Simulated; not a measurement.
**C2H4IN: a spread of methods and bases**

Aim: run C2H4IN under a spread of inputs, and see what each costs and gives.

Method: the settings change from run to run; program: unnamed code, Gaussian basis.

## Step 1: The relaxed structure

An earlier PBE0-D4 in a triple-zeta def2 set relaxation fixed the geometry. I takes a core potential in def2 sets; no spin-orbit term is included.

SMILES `C=C(N)I`, 8 atoms, charge 0, spin multiplicity 1.

Atoms are counted from 1 here; the program's logs count them from 0.

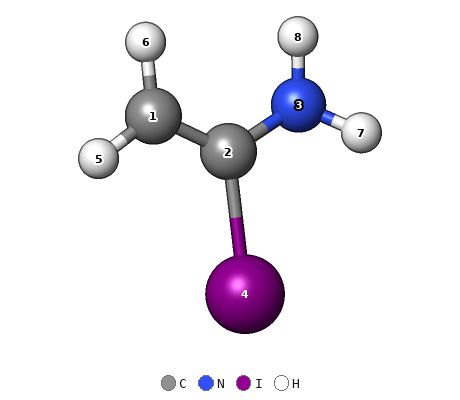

The geometry (carbon grey, nitrogen blue, iodine purple, hydrogen white); atoms are numbered from 1 in the order of the file.

## Step 2: B2GP-PLYP/x2c-TZVPPall

Options: multiplicity 3, coordinates scaled by 1.05.

Input file in.yaml:

```yaml
crystal:
  periodic: [false, false, false]
  atoms:
    - {symbol: C, position_ang: [-0.299062, 1.231027, -0.139352]}
    - {symbol: C, position_ang: [-0.178139, -0.155146, -0.247558]}
    - {symbol: N, position_ang: [0.840855, -0.992772, 0.343483]}
    - {symbol: I, position_ang: [-1.559307, -1.284927, -1.539229]}
    - {symbol: H, position_ang: [-1.071774, 1.812760, -0.727828]}
    - {symbol: H, position_ang: [0.405217, 1.809484, 0.545577]}
    - {symbol: H, position_ang: [0.538021, -1.968379, 0.616491]}
    - {symbol: H, position_ang: [1.420999, -0.512107, 1.089826]}
basis:
  gaussian: {orbitals: x2c-TZVPPall}
magnetization: {spin_polarized: true, initial_magnetization: 2}
hamiltonian: {xc: {name: B2GP-PLYP}}
```

On the command line:

```console
$ dft run in.yaml --threads 2 --pin off --events-out ev --progress --plain --max-ram 4352MiB
```

What it wrote:

```text
Functional definition: B2GP-PLYP
  name "B2GP-PLYP"
  cite "Karton, Tarnopolsky, Lamère, Schatz & Martin, J. Phys. Chem. A 112, 12868 (2008) doi:10.1021/jp801805p"
  cite "Becke, Phys. Rev. A 38, 3098 (1988) doi:10.1103/PhysRevA.38.3098"
  cite "Lee, Yang & Parr, Phys. Rev. B 37, 785 (1988) doi:10.1103/PhysRevB.37.785"
  parameter a = 0.65
  parameter c = 0.36
  exchange = (1 - a)*b88_x + a*exact_x
  correlation = (1 - c)*lyp_c + c*(mp2_os + mp2_ss)
1495 factors; integrals over basis functions are off by at most 9.5e-4 eV
mean field evaluation 1: about -197214.8413 eV, gradient 3.1e1 eV
mean field evaluation 2: about -197214.8872 eV, gradient 3.1e1 eV
mean field evaluation 4: about -197219.6309 eV, gradient 4.5e0 eV
mean field evaluation 8: about -197219.7861 eV, gradient 1.0e0 eV
mean field evaluation 16: about -197219.8802 eV, gradient 1.4e-1 eV
mean field evaluation 32: about -197220.0567 eV, gradient 5.7e-2 eV
mean field -197220.05668993 eV, -7247.7034027993 hartree, gradient 3.4e-6 eV, S^2 2.025737; 3 other end points of the search recorded, 0 dependent functions left out
21 core orbitals not correlated: weight in the atoms' cores, before any rotation towards them, 1.000 or more for the frozen orbitals, at most 0.000 for the correlated occupied ones
reference -197220.05680004 eV, -7247.7034068456 hartree; 18, 16 occupied and 170, 172 virtual orbitals, 1495 factors
second order -31.12445672 eV of doubles, -0.00000000 eV of singles
Total energy: -197231.26160446 eV, -7248.1151758132 hartree
Relativity: scalar
```

It took 35 s on 2 threads of Arm Neoverse V2, shared host; peak memory 0.83 GiB.

⟨S²⟩ 2.026.

## Step 3: r2SCAN0/x2c-TZVPPall

Input file in.yaml:

```yaml
crystal:
  periodic: [false, false, false]
  atoms:
    - {symbol: C, position_ang: [-0.284821, 1.172407, -0.132716]}
    - {symbol: C, position_ang: [-0.169656, -0.147759, -0.235770]}
    - {symbol: N, position_ang: [0.800814, -0.945498, 0.327126]}
    - {symbol: I, position_ang: [-1.485054, -1.223740, -1.465932]}
    - {symbol: H, position_ang: [-1.020738, 1.726438, -0.693169]}
    - {symbol: H, position_ang: [0.385920, 1.723318, 0.519597]}
    - {symbol: H, position_ang: [0.512401, -1.874647, 0.587134]}
    - {symbol: H, position_ang: [1.353332, -0.487721, 1.037929]}
basis:
  gaussian: {orbitals: x2c-TZVPPall}
hamiltonian: {xc: {name: r2SCAN0}}
output: {forces: true}
```

Launched as before.

What it wrote, cut to the lines that bear on the results:

```text
Functional definition: r2SCAN0
  name "r2SCAN0"
  cite "Bursch, Neugebauer, Ehlert & Grimme, J. Chem. Phys. 156, 134105 (2022) doi:10.1063/5.0086040"
  cite "Furness, Kaplan, Ning, Perdew & Sun, J. Phys. Chem. Lett. 11, 8208 (2020) doi:10.1021/acs.jpclett.0c02405"
  cite "Furness, Kaplan, Ning, Perdew & Sun, J. Phys. Chem. Lett. 11, 9248 (2020) doi:10.1021/acs.jpclett.0c03077"
  parent r2scan
[...]
1358 factors; their error is unknown
[...]
mean field -197259.39325379 eV, -7249.1489948578 hartree, gradient 7.7e-5 eV, S^2 0.000000; 0 other end points of the search recorded, 0 dependent functions left out
[...]
reference -197259.39326119 eV, -7249.1489951297 hartree; 38, 38 occupied and 171, 171 virtual orbitals, 1358 factors
Total energy: -197259.39326119 eV, -7249.1489951297 hartree
Relativity: scalar
Atom 0 at    -0.284821     1.172407    -0.132716 Å, force     0.015886    -0.068449    -0.003820 eV/Å
Atom 1 at    -0.169656    -0.147759    -0.235770 Å, force     0.053828     0.201981     0.075489 eV/Å
Atom 2 at     0.800814    -0.945498     0.327126 Å, force    -0.016261    -0.036058     0.146354 eV/Å
Atom 3 at    -1.485054    -1.223740    -1.465932 Å, force     0.011120     0.000578     0.009300 eV/Å
Atom 4 at    -1.020738     1.726438    -0.693169 Å, force     0.126236    -0.116796     0.098326 eV/Å
Atom 5 at     0.385920     1.723318     0.519597 Å, force    -0.100707    -0.114583    -0.107677 eV/Å
Atom 6 at     0.512401    -1.874647     0.587134 Å, force     0.062511     0.234091    -0.056231 eV/Å
Atom 7 at     1.353332    -0.487721     1.037929 Å, force    -0.152613    -0.100764    -0.161741 eV/Å
Dipole moment:     0.198156    -0.048379     0.373578 e Å
```

It took 9 s on 2 threads of Arm Neoverse V2, shared host; peak memory 0.63 GiB.

Largest force 0.249 eV/Å, dipole 2.04 D.

## Step 4: PBE0-DH/x2c-TZVPPall

Options: atoms shaken by 0.15 Å.

Input file in.yaml:

```yaml
crystal:
  periodic: [false, false, false]
  atoms:
    - {symbol: C, position_ang: [-0.191162, 1.361209, -0.102651]}
    - {symbol: C, position_ang: [-0.222319, -0.250769, -0.353119]}
    - {symbol: N, position_ang: [0.843491, -1.171060, 0.231322]}
    - {symbol: I, position_ang: [-1.388900, -1.057341, -1.552220]}
    - {symbol: H, position_ang: [-1.023496, 1.956284, -0.713043]}
    - {symbol: H, position_ang: [0.265805, 1.800979, 0.564523]}
    - {symbol: H, position_ang: [0.615955, -1.678438, 0.721803]}
    - {symbol: H, position_ang: [1.229047, -0.509889, 1.319356]}
basis:
  gaussian: {orbitals: x2c-TZVPPall}
hamiltonian: {xc: {name: PBE0-DH}}
```

Launched as before.

What it wrote, cut to the lines that bear on the results:

```text
Functional definition: PBE0-DH
  name "PBE0-DH"
  cite "Brémond & Adamo, J. Chem. Phys. 135, 024106 (2011) doi:10.1063/1.3604569"
  cite "Perdew, Burke & Ernzerhof, Phys. Rev. Lett. 77, 3865 (1996) doi:10.1103/PhysRevLett.77.3865"
[...]
1488 factors; integrals over basis functions are off by at most 7.1e-4 eV
[...]
mean field -197230.64672278 eV, -7248.0925793283 hartree, gradient 5.2e-6 eV, S^2 0.000000; 0 other end points of the search recorded, 0 dependent functions left out; unrestricted orbitals would lower it
21 core orbitals not correlated: weight in the atoms' cores, before any rotation towards them, 1.000 or more for the frozen orbitals, at most 0.000 for the correlated occupied ones
reference -197230.64673913 eV, -7248.0925799292 hartree; 17, 17 occupied and 171, 171 virtual orbitals, 1488 factors
second order -35.65696388 eV of doubles, -0.00000000 eV of singles
Total energy: -197235.10385962 eV, -7248.2563760859 hartree
Relativity: scalar
```

It took 8.5 s on 2 threads of Arm Neoverse V2, shared host; peak memory 0.57 GiB.

## Step 5: PBE-QIDH/def2-mTZVPP

Options: the search for lower states set to full.

Input file in.yaml:

```yaml
crystal:
  periodic: [false, false, false]
  atoms:
    - {symbol: C, position_ang: [-0.284821, 1.172407, -0.132716]}
    - {symbol: C, position_ang: [-0.169656, -0.147759, -0.235770]}
    - {symbol: N, position_ang: [0.800814, -0.945498, 0.327126]}
    - {symbol: I, position_ang: [-1.485054, -1.223740, -1.465932]}
    - {symbol: H, position_ang: [-1.020738, 1.726438, -0.693169]}
    - {symbol: H, position_ang: [0.385920, 1.723318, 0.519597]}
    - {symbol: H, position_ang: [0.512401, -1.874647, 0.587134]}
    - {symbol: H, position_ang: [1.353332, -0.487721, 1.037929]}
basis:
  gaussian: {orbitals: def2-mTZVPP}
hamiltonian: {xc: {name: PBE-QIDH}}
scf: {lower_state_search: full}
output: {forces: true}
```

Launched as before.

What it wrote, cut to the lines that bear on the results:

```text
Functional definition: PBE-QIDH
  name "PBE-QIDH"
  cite "Brémond, Sancho-García, Pérez-Jiménez & Adamo, J. Chem. Phys. 141, 031101 (2014) doi:10.1063/1.4890314"
  cite "Perdew, Burke & Ernzerhof, Phys. Rev. Lett. 77, 3865 (1996) doi:10.1103/PhysRevLett.77.3865"
[...]
1092 factors; integrals over basis functions are off by at most 1.0e-3 eV
[...]
mean field -11709.08414600 eV, -430.3009056631 hartree, gradient 5.3e-6 eV, S^2 0.000000; 0 other end points of the search recorded, 0 dependent functions left out
7 core orbitals not correlated: weight in the atoms' cores, before any rotation towards them, 1.000 or more for the frozen orbitals, at most 0.000 for the correlated occupied ones
reference -11709.08415562 eV, -430.3009060168 hartree; 17, 17 occupied and 94, 94 virtual orbitals, 1092 factors
second order -19.40054336 eV of doubles, -0.00000000 eV of singles
[...]
Total energy: -11715.55100341 eV, -430.5385582895 hartree
Atom 0 at    -0.284821     1.172407    -0.132716 Å, force     0.048363     0.059499     0.046337 eV/Å
Atom 1 at    -0.169656    -0.147759    -0.235770 Å, force    -0.095318     0.156604     0.009235 eV/Å
Atom 2 at     0.800814    -0.945498     0.327126 Å, force     0.146710    -0.071039     0.052507 eV/Å
Atom 3 at    -1.485054    -1.223740    -1.465932 Å, force     0.004423    -0.024039    -0.006549 eV/Å
Atom 4 at    -1.020738     1.726438    -0.693169 Å, force     0.105785    -0.090260     0.080069 eV/Å
Atom 5 at     0.385920     1.723318     0.519597 Å, force    -0.102522    -0.106597    -0.110880 eV/Å
Atom 6 at     0.512401    -1.874647     0.587134 Å, force     0.024696     0.164282     0.010068 eV/Å
Atom 7 at     1.353332    -0.487721     1.037929 Å, force    -0.132137    -0.088451    -0.080787 eV/Å
Dipole moment:     0.185949    -0.025192     0.369778 e Å
```

It took 6.5 s on 2 threads of Arm Neoverse V2, shared host; peak memory 0.29 GiB.

Largest force 0.185 eV/Å, dipole 1.99 D.

## Step 6: PBEsol/def2-mTZVP

Set apart from the defaults: charge +1, multiplicity 2, atoms shaken by 0.08 Å, density fitting with def2-universal-jkfit, D3(BJ) with three-body dispersion.

Input file in.yaml:

```yaml
crystal:
  periodic: [false, false, false]
  atoms:
    - {symbol: C, position_ang: [-0.264311, 1.217528, -0.056838]}
    - {symbol: C, position_ang: [-0.185869, -0.187111, -0.240079]}
    - {symbol: N, position_ang: [0.804579, -0.833012, 0.292502]}
    - {symbol: I, position_ang: [-1.596808, -1.275371, -1.375617]}
    - {symbol: H, position_ang: [-1.125771, 1.640766, -0.566663]}
    - {symbol: H, position_ang: [0.301936, 1.761640, 0.638844]}
    - {symbol: H, position_ang: [0.473485, -1.910834, 0.622341]}
    - {symbol: H, position_ang: [1.251670, -0.415710, 1.058518]}
basis:
  gaussian: {orbitals: def2-mTZVP, fitting: {mean_field: def2-universal-jkfit}}
total_charge: 1
magnetization: {spin_polarized: true, initial_magnetization: 1}
hamiltonian: {xc: {name: PBEsol}, dispersion: d3bjatm}
```

Same command.

What it wrote:

```text
Functional definition: PBEsol
  name "PBEsol"
  cite "Perdew et al., Phys. Rev. Lett. 100, 136406 (2008) doi:10.1103/PhysRevLett.100.136406"
  cite "Perdew, Burke & Ernzerhof, Phys. Rev. Lett. 77, 3865 (1996) doi:10.1103/PhysRevLett.77.3865"
  parent pbesol
  exchange = pbesol_x
  correlation = pbesol_c
517 factors; integrals over basis functions are off by at most 4.1e-1 eV
mean field evaluation 1: about -11622.2667 eV, gradient 1.1e2 eV
mean field evaluation 2: about -10603.9377 eV, gradient 3.0e2 eV
mean field evaluation 4: about -11687.8644 eV, gradient 2.5e1 eV
mean field evaluation 8: about -11691.7515 eV, gradient 1.4e0 eV
mean field evaluation 16: about -11691.7615 eV, gradient 7.4e-4 eV
mean field -11691.76149196 eV, -429.6643098690 hartree, gradient 4.7e-5 eV, S^2 0.753972; 2 other end points of the search recorded, 0 dependent functions left out
reference -11691.76152754 eV, -429.6643111766 hartree; 24, 23 occupied and 81, 82 virtual orbitals, 517 factors
Total energy: -11691.83561890 eV, -429.6670339838 hartree
```

Run time: 2 s. Hardware: 2 threads of Arm Neoverse V2, shared host.

⟨S²⟩ 0.754.

(Part 1 of 2 ends here.)
